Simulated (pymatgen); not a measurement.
# Two forms of KI told apart by their powder lines

KI is shown here in two structures: cubic Pm3̄m with a = 4.291 Å, and orthorhombic Cmcm with a = 5.025 Å, b = 8.510 Å and c = 8.677 Å; both cells were computed by DFT. Both X-ray powder patterns were calculated from the crystal structure from 10° to 45° for Cu Kα radiation (1.5418 Å) (kinematic theory, neutral, spherical atoms, the atoms at rest). Lines under 2 % of the strongest are left out.

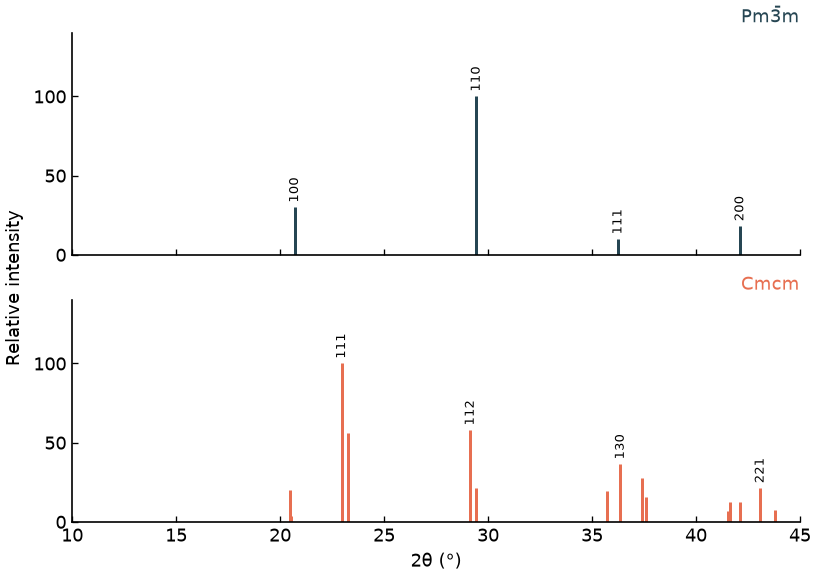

A line at 22.97° (100 %) points to Cmcm: Pm3̄m has none within 0.6° of it. The Pm3̄m form takes 39.5 Å³ an atom, the Cmcm form 46.4 Å³. The simulation doesn't tell which of the two is stable.

Run times and hardware (pymatgen, X-ray powder pattern, KI): 2 runs, 1.2 s each, on 1 thread of Arm Neoverse V2, shared host.
